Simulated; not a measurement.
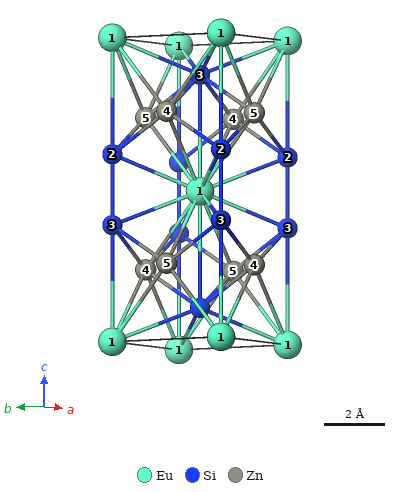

The structure (ball-and-stick view of the cell 2 times as large as that of the calculation, set on its symmetry axes, seen at an oblique angle; atoms are numbered from 1 in the order of the input). An atom can appear more than once, as a periodic image.

Single-point calculation, with input and output: EuZn₂Si₂

EuZn₂Si₂ (I4/mmm, 5 atoms in the cell), computed with DFT PBEsol, scalar-relativistic, plane waves, PAW, spin-polarised.

The structure derives from a Materials Project entry. Figures and captions count atoms from 1; the log counts them from 0 in places.

## The input
```yaml
crystal:
  lattice:
    - [-2.12749426, 2.12749426, 5.08981236]
    - [2.12749426, -2.12749426, 5.08981236]
    - [2.12749426, 2.12749426, -5.08981236]
  atoms:
    - { symbol: Eu, position: [0.0, 0.0, 0.0], spin: 7.0 }
    - { symbol: Si, position: [0.61649902, 0.61649902, 0.0] }
    - { symbol: Si, position: [0.38350098, 0.38350098, 0.0] }
    - { symbol: Zn, position: [0.25, 0.75, 0.5] }
    - { symbol: Zn, position: [0.75, 0.25, 0.5] }
basis:
  ecutwfc: 420
kpoints:
  mp_grid: { grid: [6, 6, 6] }
hamiltonian:
  xc: pbesol
scf:
  occupations: { method: gaussian, width: 0.1 }
  lower_state_search: "off"
output:
  forces: true
  stress: true
  eigenvalues: true
  populations: true
  hubbard: { sites: [{ species: Eu, l: f }] }
magnetization:
  spin_polarized: true
```

Run on 8 threads of AMD EPYC (Zen 3), 32 GiB of memory available, shared host.

Run as:
```bash
dft run input.yaml --threads 8 --pin off --max-ram 14336MiB --backend cpu --events-out ev --progress --plain --runs-dir out
```

## The program's output
```
Eu: projections on atomic orbitals take those of the free atom [Kr 4d10] 4f7 5s2 5p6 5d0 6s2, of charge +0.00 (hamiltonian.pseudopotentials.projection_atoms); the dataset's partial waves leave at most 1.0e-3 of an orbital's norm unspanned inside its sphere
Engine: dft, x86_64-unknown-linux-gnu
Pseudopotentials: kind: paw
Pseudopotential: Eu, paw, valence charge 17, recommended cutoff 420 eV (normal), Eu.paw
Pseudopotential: Si, paw, valence charge 4, recommended cutoff 420 eV (normal), Si.paw
Pseudopotential: Zn, paw, valence charge 12, recommended cutoff 420 eV (normal), Zn.paw
Functional definition: PBEsol
  exchange = pbesol_x
  correlation = pbesol_c
Crystal: 5 atoms, lattice volume = 92.151 Å³
Basis set: ecut = 420 eV, 1761 PW (Γ), exchange–correlation on 80×80×80 points (8 copies of the dense FFT grid, shifted against one another)
Bands: 34, of which v1, the nominal top of the filled ones, is band 25 counted from 1 (24 counted from 0)
Symmetry: 16 space group operations
Space group: I4/mmm (ITA 139), of the structure as read, at distance tolerance 4.5e-5 Å
Magnetic group: BNS 139.531 (UNI 1191), of the structure as read, at distance tolerance 4.5e-5 Å
k-points: 30 of 216
Non-local potential: Eu, projectors of the file, l = 0: 3, l = 1: 2, l = 2: 2, l = 3: 3
Non-local potential: Si, projectors of the file, l = 0: 2, l = 1: 2, l = 2: 2
Non-local potential: Zn, projectors of the file, l = 0: 2, l = 1: 2, l = 2: 3, l = 3: 1
PAW form: soft (Blöchl's): semilocal exchange-correlation on the pseudo side does not see the compensation charge
PAW frozen core: Eu, regenerated for the run's functional, and the local potential with it (the file was generated under x = pbe(κ = 0.804, μ = 0.2195149727645171), c = pbe(β = 0.06672455060314922))
PAW frozen core: Si, regenerated for the run's functional, and the local potential with it (the file was generated under x = pbe(κ = 0.804, μ = 0.2195149727645171), c = pbe(β = 0.06672455060314922))
PAW frozen core: Zn, regenerated for the run's functional, and the local potential with it (the file was generated under x = pbe(κ = 0.804, μ = 0.2195149727645171), c = pbe(β = 0.06672455060314922))
PAW one-centre angular grid: Eu, 590 points (default); XC on 64 Gauss nodes
PAW one-centre angular grid: Si, 110 points (default); XC on 64 Gauss nodes
PAW one-centre angular grid: Zn, 590 points (default); XC on 64 Gauss nodes
Initial density: superposition of atomic densities (chi_scale 0.1, normalization cell)
Starting moments: Σ|m| = 7 μB on 1 of 5 sites
Initial wavefunctions: pseudopotential atomic-orbital guess
Functional: x = pbesol(κ = 0.804, μ = 0.12345679012345678), c = pbesol(β = 0.046)
SCF iter   1: F=—  HF=-16470.623393 eV  |F-HF|=—  |Δ(HF+E_count)|=         —  Δρ=2.12e-1 (↑2.12e-1 ↓1.59e-1)  dr2=8.29e0  dr2_m=2.82e1  M=7.158 μB ∫|m|=7.453 μB  β_m=1.00  ethr=3.10e-3  ⟨swp⟩=6.6  Hψ=9462  notcnv=0
preconditioner: auto → Kerker (q_TF=auto, 2.456 Å⁻¹)  [metal: Δε(μ)=0.036 eV  Ē_g=8.531 eV  σ=0.100 eV  W_gap=0.20  n_scr=30 (ndim 8)  ℏωp=26.5 eV  f_vac=0.000  D(μ)=1.28/eV (n_scr^D=2)]
spin=Collinear: Kerker preconditioning applied to the charge; magnetization (m = ρ↑ − ρ↓) channel mixes plain (no charge-response kernel on spin).
SCF iter   2: F=—  HF=-16463.729741 eV  |F-HF|=—  |Δ(HF+E_count)|=    6.89e0  Δρ=2.55e-2 (↑2.55e-2 ↓2.17e-2)  dr2=1.40e0  dr2_m=3.21e-1  M=6.979 μB ∫|m|=7.191 μB  β_m=1.00  ethr=3.10e-3  ⟨swp⟩=3.2  Hψ=5586  notcnv=0  defer=89
SCF iter   3: F=—  HF=-16466.232492 eV  |F-HF|=—  |Δ(HF+E_count)|=    2.50e0  Δρ=1.26e-2 (↑1.26e-2 ↓9.09e-3)  dr2=7.84e-1  dr2_m=1.20e-2  M=6.986 μB ∫|m|=7.166 μB  β_m=1.00  ethr=2.86e-3  ⟨swp⟩=2.1  Hψ=3613  notcnv=0  defer=94
SCF iter   4: F=—  HF=-16468.776617 eV  |F-HF|=—  |Δ(HF+E_count)|=    2.54e0  Δρ=3.46e-2 (↑3.46e-2 ↓4.00e-3)  dr2=9.03e-1  dr2_m=2.86e-1  M=6.731 μB ∫|m|=6.868 μB  β_m=0.30  ethr=1.60e-3  ⟨swp⟩=3.5  Hψ=4959  notcnv=0  defer=130
SCF iter   5: F=—  HF=-16470.081469 eV  |F-HF|=—  |Δ(HF+E_count)|=    1.30e0  Δρ=3.40e-3 (↑3.23e-3 ↓3.40e-3)  dr2=1.52e-2  dr2_m=2.36e-3  M=6.918 μB ∫|m|=7.068 μB  β_m=1.00  ethr=1.60e-3  ⟨swp⟩=2.4  Hψ=3651  notcnv=0  defer=128
SCF iter   6: F=—  HF=-16470.746772 eV  |F-HF|=—  |Δ(HF+E_count)|=   6.65e-1  Δρ=4.96e-3 (↑4.96e-3 ↓2.57e-3)  dr2=3.53e-2  dr2_m=3.00e-3  M=6.961 μB ∫|m|=7.109 μB  β_m=1.00  ethr=3.11e-5  ⟨swp⟩=2.0  Hψ=3597  notcnv=0  defer=128
SCF iter   7: F=—  HF=-16471.103660 eV  |F-HF|=—  |Δ(HF+E_count)|=   3.57e-1  Δρ=1.36e-3 (↑1.36e-3 ↓1.36e-3)  dr2=2.93e-3  dr2_m=6.66e-4  M=6.935 μB ∫|m|=7.080 μB  β_m=1.00  ethr=3.11e-5  ⟨swp⟩=2.4  Hψ=3783  notcnv=0  defer=128
SCF iter   8: F=—  HF=-16471.238149 eV  |F-HF|=—  |Δ(HF+E_count)|=   1.34e-1  Δρ=2.08e-3 (↑2.08e-3 ↓7.37e-4)  dr2=5.12e-3  dr2_m=5.97e-4  M=6.943 μB ∫|m|=7.088 μB  β_m=1.00  ethr=5.97e-6  ⟨swp⟩=2.3  Hψ=3929  notcnv=0  defer=128
SCF iter   9: F=—  HF=-16471.295993 eV  |F-HF|=—  |Δ(HF+E_count)|=   5.78e-2  Δρ=1.65e-3 (↑1.65e-3 ↓4.65e-4)  dr2=1.54e-3  dr2_m=8.01e-4  M=6.924 μB ∫|m|=7.069 μB  β_m=0.30  ethr=5.97e-6  ⟨swp⟩=2.3  Hψ=3763  notcnv=0  defer=130
SCF iter  10: F=—  HF=-16471.322684 eV  |F-HF|=—  |Δ(HF+E_count)|=   2.67e-2  Δρ=7.53e-4 (↑7.53e-4 ↓4.06e-4)  dr2=9.75e-4  dr2_m=9.05e-5  M=6.938 μB ∫|m|=7.083 μB  β_m=1.00  ethr=3.14e-6  ⟨swp⟩=2.0  Hψ=3030  notcnv=0  defer=130
SCF iter  11: F=—  HF=-16471.337023 eV  |F-HF|=—  |Δ(HF+E_count)|=   1.43e-2  Δρ=1.50e-3 (↑1.50e-3 ↓1.55e-4)  dr2=1.65e-3  dr2_m=5.61e-4  M=6.925 μB ∫|m|=7.069 μB  β_m=0.30  ethr=1.99e-6  ⟨swp⟩=2.2  Hψ=3689  notcnv=0  defer=130
SCF iter  12: F=—  HF=-16471.343436 eV  |F-HF|=—  |Δ(HF+E_count)|=   6.41e-3  Δρ=5.29e-4 (↑5.29e-4 ↓9.82e-5)  dr2=2.08e-4  dr2_m=7.05e-5  M=6.930 μB ∫|m|=7.075 μB  β_m=0.30  ethr=1.99e-6  ⟨swp⟩=2.0  Hψ=2871  notcnv=0  defer=130
SCF iter  13: F=—  HF=-16471.346763 eV  |F-HF|=—  |Δ(HF+E_count)|=   3.33e-3  Δρ=2.02e-4 (↑2.02e-4 ↓9.98e-5)  dr2=1.71e-5  dr2_m=1.70e-5  M=6.932 μB ∫|m|=7.077 μB  β_m=1.00  ethr=4.24e-7  ⟨swp⟩=2.0  Hψ=2860  notcnv=0  defer=130
SCF iter  14: F=—  HF=-16471.348548 eV  |F-HF|=—  |Δ(HF+E_count)|=   1.79e-3  Δρ=6.89e-5 (↑6.89e-5 ↓2.81e-5)  dr2=3.85e-6  dr2_m=1.44e-6  M=6.933 μB ∫|m|=7.077 μB  β_m=0.30  ethr=3.48e-8  ⟨swp⟩=2.0  Hψ=3335  notcnv=0  defer=130
Mixer restart at iter 14: flushing history
spin-set hold released at iteration 14 (settled: charge residual and site-moment steps within their bounds): the magnetisation degrees of freedom join the quasi-Newton model from the next iteration; the mixer history was flushed
SCF iter  15: F=—  HF=-16471.349367 eV  |F-HF|=—  |Δ(HF+E_count)|=   8.18e-4  Δρ=1.07e-4 (↑1.07e-4 ↓4.30e-5)  dr2=1.38e-5  dr2_m=2.32e-6  M=6.934 μB ∫|m|=7.078 μB  β_m=0.65  ethr=7.87e-9  ⟨swp⟩=2.2  Hψ=3415  notcnv=0  defer=130
SCF iter  16: F=—  HF=-16471.350619 eV  |F-HF|=—  |Δ(HF+E_count)|=   1.25e-3  Δρ=2.17e-3 (↑2.17e-3 ↓1.00e-4)  dr2=4.08e-3  dr2_m=1.02e-3  M=6.920 μB ∫|m|=7.064 μB  β_m=0.39  ethr=7.87e-9  ⟨swp⟩=3.1  Hψ=5202  notcnv=0  defer=130  recentre
SCF iter  17: F=—  HF=-16471.350196 eV  |F-HF|=—  |Δ(HF+E_count)|=   4.23e-4  Δρ=1.15e-4 (↑1.15e-4 ↓5.20e-5)  dr2=3.88e-6  dr2_m=5.78e-6  M=6.933 μB ∫|m|=7.077 μB  β_m=0.70  ethr=7.87e-9  ⟨swp⟩=3.1  Hψ=5127  notcnv=0  defer=130
SCF iter  18: F=—  HF=-16471.350195 eV  |F-HF|=—  |Δ(HF+E_count)|=   9.79e-7  Δρ=1.19e-4 (↑1.19e-4 ↓1.78e-5)  dr2=9.61e-6  dr2_m=3.84e-6  M=6.933 μB ∫|m|=7.077 μB  β_m=0.70  ethr=7.87e-9  ⟨swp⟩=1.4  Hψ=2250  notcnv=0  defer=130
iter 19 met the thresholds in force, and the SCF goes on: an eigenvalue changes by 1.09 meV, over its tolerance of 0.50 meV (output.eigenvalues, Limitations)
SCF iter  19: F=-16471.350194 eV  HF=-16471.350194 eV  |F-HF|=3.40e-8  |Δ(HF+E_count)|=   7.73e-7  Δρ=4.85e-6 (↑4.85e-6 ↓1.38e-6)  dr2=2.95e-8  dr2_m=4.39e-9  M=6.933 μB ∫|m|=7.078 μB  β_m=0.60  ethr=2.04e-10  ⟨swp⟩=11.4  Hψ=11601  notcnv=0
SCF iter  20: F=-16471.350194 eV  HF=-16471.350194 eV  |F-HF|=2.19e-9  |Δ(HF+E_count)|=   2.46e-9  Δρ=1.08e-6 (↑1.08e-6 ↓8.84e-7)  dr2=1.62e-9  dr2_m=2.50e-10  M=6.933 μB ∫|m|=7.078 μB  ethr=6.02e-11  ⟨swp⟩=2.3  Hψ=6448  notcnv=0
SCF 1 converged in 20 iterations: F = -16471.350194 eV  dr2 = 1.62e-9
  greatest PAW one-centre occupation: 1.000 electrons in one spin orbital (limit 2), on the Eu atom at site 0 (counted from 0), in its partial waves of l = 0
```

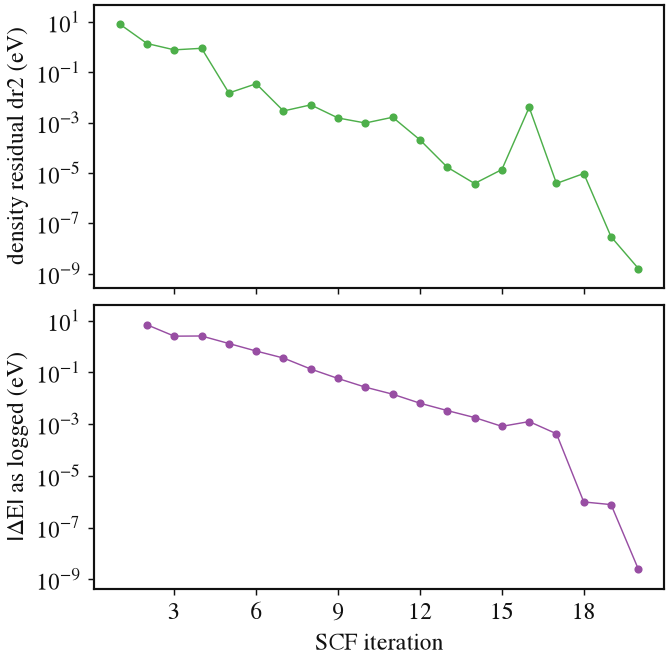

Convergence of the self-consistent field: density residual dr2 and size of the energy change against the SCF iteration. The residual falls unevenly and jumps up by a factor of two or more 4 times on the way down.

```
SCF converged after 20 iterations
an eigenvalue changed by more than its tolerance at an iteration that met the thresholds in force, so the SCF went on 1 time: the last check found none over its tolerance
Magnetization: 6.9334 μB (27.9667 up, 21.0333 down)
Absolute magnetization: 7.0827 μB (∫|ρ↑−ρ↓|, with the PAW one-centre terms)
Spin contamination: 0.0678 ħ² per cell (⟨S²⟩ above its minimum at these occupations)
Per-site moments (μB) at R_I (Å): [(6.744419342290865, 1.3340317048554635), (-0.016621831591595325, 0.9783809506744139), (-0.016621831591595273, 0.9783809506744139), (-0.001537546942055722, 1.0413550293961138), (-0.0015375469420556697, 1.0413550293961138)]
Free energy (F): -16471.350194 eV
Harris-Foulkes:  -16471.350194 eV  (|F-HF|=2.19e-9)
Internal energy: -16471.342565 eV  (E = F + TS)
E sigma→0 (E₀):  -16471.346379 eV
Entropy (-TS):   -0.007630 eV (-1.526 meV/atom)
Fermi energy:    11.212759 eV
--- Per-component energies (eV) ---
  E_band       = 128.098806
  E_kinetic    = 699.685856
  E_local      = -5474.662866  (includes V_loc(G=0)·N_el)
  E_nonlocal   = 1741.289212
  E_hartree    = 2285.386844
  E_xc         = -561.753385
  E_vxc        = -407.634227  (∫ρ·V_xc dr)
  E_paw        = -10854.614345  (= ΣΔE_a)
  E_vpaw       = -1001.349035  (= ΣTr[D̂ρ^β])
  E_aug_tail   = -0.000642  (compensation charges beyond the density's cutoff)
  E_ewald      = -4308.917900
  E_core_change = 2.244662  (= ΣΔE_core)
  E_smearing   = -0.007630  (= −TS)
  E_closure    = 0.000000  (closes the sum)
  Σ components = -16471.350194   (vs F -16471.350194, Δ=0.00e0)
--- Forces (eV/Å), atoms counted from 1 ---
  atom   1  Eu    -0.00000000     0.00000000     0.00000000
  atom   2  Si     0.00000000     0.00000000     0.01418156
  atom   3  Si     0.00000000    -0.00000000    -0.01418156
  atom   4  Zn     0.00000000     0.00000000     0.00000000
  atom   5  Zn     0.00000000     0.00000000     0.00000000
  max |Σ_I F_I| component: 3.47e-18 eV/Å
--- Stress (GPa, compression-positive) ---
       -4.042816      -0.000000      -0.000000
       -0.000000      -4.042816       0.000000
        0.000000       0.000000      -2.528629
  P = ⅓ Tr σ = -3.5381 GPa (-35.381 kbar)
--- Band table (eV; the first three rows and the last of 60) ---
  k-point 0 ↑: bands = ["-30.1539", "-8.9824", "-8.8827", "-8.8827", "-0.1025", "2.4690", "3.0732", "3.0952", "3.2152", "3.2152", "3.5178", "3.5178", "3.6006", "3.6127", "3.8337", "5.4731", "5.5169", "8.4494", "8.4494", "10.0712", "10.0712", "10.1332", "10.1713", "10.7365", "10.7723", "10.7723", "10.7995", "11.2881", "11.2881", "11.3820", "12.6895", "13.5843", "13.6920", "14.9653"]
  k-point 1 ↑: bands = ["-30.1521", "-8.9751", "-8.9203", "-8.9106", "0.3235", "2.5401", "3.0818", "3.2111", "3.2327", "3.2893", "3.4059", "3.5220", "3.5596", "3.5682", "3.6903", "5.3261", "5.5769", "7.1268", "8.5904", "8.9552", "8.9924", "10.6238", "10.6933", "10.7431", "10.7602", "10.7660", "10.7944", "10.8296", "12.6631", "12.9271", "13.0897", "13.8172", "14.5608", "14.6823"]
  k-point 2 ↑: bands = ["-30.1483", "-8.9781", "-8.9660", "-8.9618", "1.1724", "2.6739", "3.0404", "3.2694", "3.3119", "3.3499", "3.4069", "3.5002", "3.5021", "3.5474", "3.5691", "5.0016", "5.4080", "6.0914", "8.1416", "8.3091", "8.6645", "10.6467", "10.6953", "10.7037", "10.7341", "10.7495", "10.7638", "10.7907", "12.1422", "13.1282", "13.5542", "14.8609", "14.8832", "14.9842"]
  k-point 29 ↓: bands = ["-27.1373", "-6.7939", "-6.6362", "-6.6362", "1.2356", "1.2418", "3.0967", "3.1549", "3.1976", "3.1976", "3.4414", "3.5092", "3.5092", "3.5718", "3.6134", "3.8321", "8.4199", "8.4199", "9.3661", "9.9058", "11.3592", "12.1502", "12.1502", "12.3770", "13.8368", "13.9417", "13.9417", "14.4301", "15.0426", "15.1545", "15.1677", "15.4503", "15.4503", "15.4906"]
--- Löwdin populations: 5 sites ---
  site symbol       q [e]    m [muB]
     0     Eu     17.4518     7.0143
     1     Si      4.7853    -0.0467
     2     Si      4.7853    -0.0467
     3     Zn     10.7247    -0.0054
     4     Zn     10.7247    -0.0054
  spilling = 0.010777 (of n_electrons = 49.000000)
--- Occupation matrices: 1 shell (Löwdin-built; ε = 2.00e-2, provisional) ---
  Eu0 f_4F: site group D4h (4/mmm)
  Eu0 f_4F up     Tr n = 6.7944  λ = 0.935 0.964 0.964 0.981 0.982 0.982 0.985  [xyz 1.00 B1u(1.00) | 6× z3 0.17 Eu(0.67)]
  Eu0 f_4F dn     Tr n = 0.0414  λ = 0.003 0.003 0.005 0.006 0.006 0.007 0.010  [7× z3 0.14 Eu(0.57)]
  Tr n, λ and their labels are of the run-group-symmetrised matrices; stabiliser: 16 of 32 elements of G0×{1,Θ} (closed), max defect 2.7e-15 at τ = 4.2e-3
```

## File populations.tsv
```
# site	symbol	l	j	q_up	q_dn
# orbitals = lowdin
# n_electrons = 49.000000
# spilling = 0.010777
# projection_atom_Eu: [Kr 4d10] 4f7 5s2 5p6 5d0 6s2
0	Eu	0_5S	-	0.980356	0.984019
0	Eu	0_6S	-	0.252528	0.217623
0	Eu	1_5P	-	2.993915	2.989882
0	Eu	2_5D	-	1.211829	0.985811
0	Eu	3_4F	-	6.794417	0.041450
1	Si	0_3S	-	0.676963	0.680656
1	Si	1_3P	-	1.692329	1.735350
2	Si	0_3S	-	0.676963	0.680656
2	Si	1_3P	-	1.692329	1.735350
3	Zn	0_4S	-	0.391811	0.397050
3	Zn	2_3D	-	4.967863	4.968017
4	Zn	0_4S	-	0.391811	0.397050
4	Zn	2_3D	-	4.967863	4.968017
```

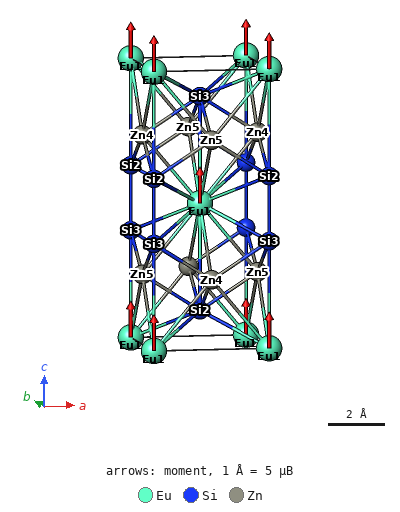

Magnetic moments of the sites as red arrows (ball-and-stick view of the cell 2 times as large as that of the calculation, set on its symmetry axes, seen slightly off an axis; atoms are numbered from 1 in the order of the input); small moments hardly show. The run is collinear, so the axis drawn is arbitrary. Site moments: Eu1 (6.74 μB). They are counted near the atoms and needn't add up to the moment of the cell.

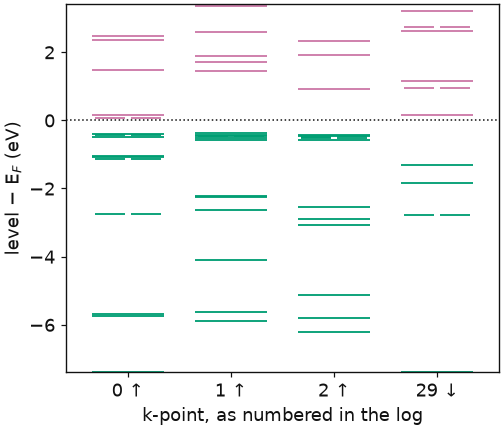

Kohn–Sham levels near the Fermi level (dotted) at the few k-points that the log prints; levels within 0.02 eV of each other stand side by side. The system is metallic on the full mesh.

## Results in brief

| quantity | value |
| --- | --- |
| outcome | converged |
| space group (tolerance 0.01 Å) | I4/mmm (139) |
| electrons treated | 49 |
| free energy | −16471.3502 eV |
| Fermi energy | 11.213 eV |
| gap on the k-point mesh | none (metallic) |
| net moment of the cell | 6.93 μB |
| integrated absolute moment | 7.08 μB |
| pressure | −3.54 GPa |
| largest force (length of the vector) | 0.014 eV/Å |
| wall time | 3.9 s (CPU time 25 s) |
| peak memory | 0.68 GiB |

The electronic state found may not be the lowest one.
